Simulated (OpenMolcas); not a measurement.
## Multiconfigurational calculation, with input and output: V⁴⁺

V⁴⁺, among 4 point charges of −3 e at 1.84 Å, square (D4h), whose field is part of the energies. Computed at this level: state-averaged SS-CASPT2, IPEA shift 0.25, imaginary shift 0.1 hartree, closed shells 3s 3p correlated, active space 1 electron in the shell 3d, basis ANO-RCC-VTZP, DKH2 scalar Hamiltonian, spin-orbit coupling by RASSI with atomic mean-field integrals (OpenMolcas).

### Key numbers

| quantity | value |
| --- | --- |
| outcome | converged |
| energy of the lowest spin-free term | −958.85027 hartree |
| energy of the lowest spin-orbit level | −958.85031 hartree |
| CASPT2 correlation energy | −0.2683 hartree |
| largest spread among components of a term | 0.9 cm⁻¹ |
| lowest reference weight | 0.960 |
| hardware | 1 thread of Arm Neoverse V1, 24 GiB of memory available, shared host |
| wall time | 0.72 s |

### Remarks

Limits: point charges lack covalency, field too small at true ligand charges.

### Input file
```
&GATEWAY
Coord
1

V 0.0 0.0 0.0
Basis=ANO-RCC-VTZP
Group=XYZ
NoMove
AngMom=0.0 0.0 0.0
AMFI
XField
2 Angstrom 0
1.840000 0.000000 0.000000 -3.000000
0.000000 1.840000 0.000000 -3.000000
&SEWARD
&RASSCF
FileOrb=start.orb
Symmetry=1
Spin=2
nActEl=1 0 0
Inactive=3 6
Ras2=5 0
CIRoot=5 5 1
SDav=5
CIMx=300
Iter=120 100
PrWF=0.3
OrbListing=Nothing
MaxOrb=0
>>> COPY $Project.JobIph JOB001
&RASSI
NrOfJobIphs=1 5
1 2 3 4 5
IphNames
JOB001
EJob
SpinOrbit
DIPRint=1.0
SOCoupling=1000.0
Subsets=2
Property=9
'ANGMOM' 1 'ANGMOM' 2 'ANGMOM' 3 'MLTPL  1' 1 'MLTPL  1' 2 'MLTPL  1' 3
'AMFI' 1 'AMFI' 2 'AMFI' 3
SOProperty=3
'ANGMOM' 1 'ANGMOM' 2 'ANGMOM' 3
>>> COPY JOB001 $Project.JobIph
&CASPT2
Multistate=5 1 2 3 4 5
NoMult
Frozen=2 3
IPEA=0.25
Imaginary=0.1
MaxIter=60
WThr=0.0 0.3 0.05
PrWF=0.5
NoMix
```

The file start.orb holds starting orbitals from an earlier step. A driver script formed the levels outside the program, from RASSI's spin-orbit matrix and the CASPT2 energies (for multi-state variants, the effective Hamiltonian), averaged over the components of each term or state. The log and the time are those of the CASPT2 step.

Command:
```bash
OMP_NUM_THREADS=1 MOLCAS_MEM=1689 MOLCAS_PROJECT=a pymolcas a.inp > a.log  # once for each step of the input, in one work folder
```

### The program's output (extracts)
```
--- CASPT2 ---
Orbital specifications:
      -----------------------

      Symmetry species                           1   2
                                                ag  au
      Frozen orbitals                            2   3
      Inactive orbitals                          1   3
      Active orbitals                            5   0
      Secondary orbitals                        22  23
      Deleted orbitals                           0   0
      Number of basis functions                 30  29
Type of calculation                        SS-CASPT2
      Fock operator                              state-specific
      IPEA shift                                 0.25
      Real shift                                 0.00
      Imaginary shift                            0.10
      The input orbitals will be transformed to quasi-canonical
Reference energy:        -958.5819922686
      E2 (Non-variational):      -0.2681997542
      Shift correction:          -0.0000732248
      E2 (Variational):          -0.2682729790
      Total energy:            -958.8502652476
      Residual norm:              0.0000005628
      Reference weight:           0.96021
      Contributions to the CASPT2 correlation energy
      Active & Virtual Only:         -0.0000000001
      One Inactive Excited:          -0.0550378320
      Two Inactive Excited:          -0.2131619220
Reference energy:        -958.5522677261
      E2 (Non-variational):      -0.2665507661
      Shift correction:          -0.0000716736
      E2 (Variational):          -0.2666224397
      Total energy:            -958.8188901658
      Residual norm:              0.0000003718
      Reference weight:           0.96102
      Contributions to the CASPT2 correlation energy
      Active & Virtual Only:         -0.0000000001
      One Inactive Excited:          -0.0564093019
      Two Inactive Excited:          -0.2101414641
::    CASPT2 Root  1     Total energy:   -958.85026525
::    CASPT2 Root  2     Total energy:   -958.81889017
::    CASPT2 Root  3     Total energy:   -958.81888628
::    CASPT2 Root  4     Total energy:   -958.74828609
::    CASPT2 Root  5     Total energy:   -958.71354003
```

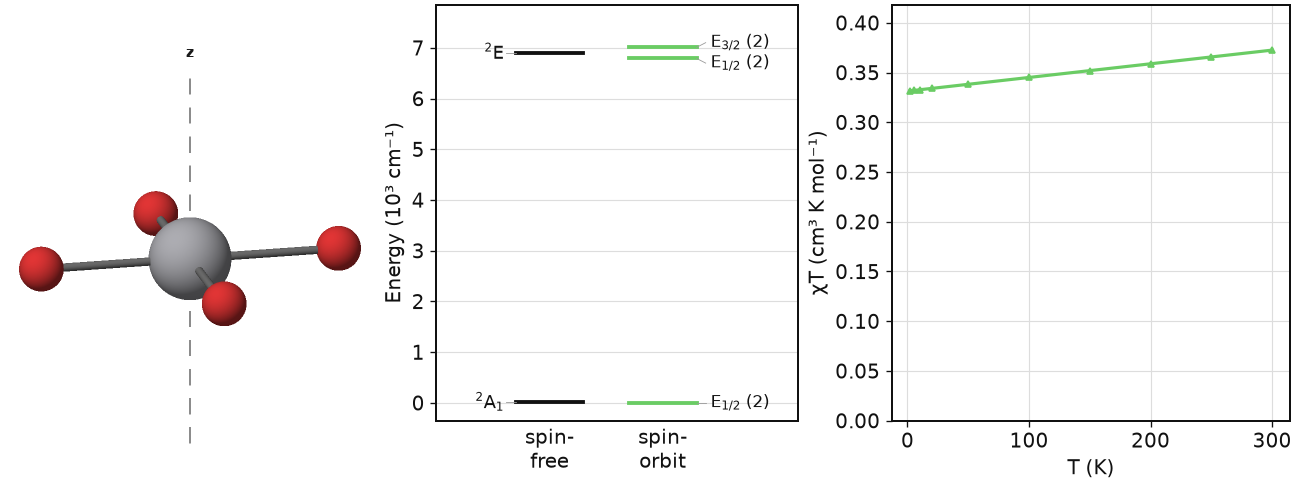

V⁴⁺ (3d) among 4 point charges of −3 e at 1.84 Å, arranged as: square (D4h), with its levels and susceptibility. Labels give the representation in O, Td, D4 or D3 as the site allows (double group for half-integer spin) where it could be assigned and, in brackets, the degeneracy; spin-free states, where drawn, share the zero of the spin-orbit levels. Powder susceptibility by Van Vleck's formula. The ground level is E₁/₂, a Kramers doublet, 100 % from states of spin multiplicity 2. Its principal g values are 1.82, 1.82 and 2.00. The next level lies at 6,790 cm⁻¹ (E₁/₂). The lowest spin-free state is ²A₁, from the free-ion D term; of the same spin there follows at 6,890 cm⁻¹ (²E) above it. χT is 0.332 cm³ K mol⁻¹ at 2 K and 0.373 at 300 K, an effective moment of 1.73 μB.
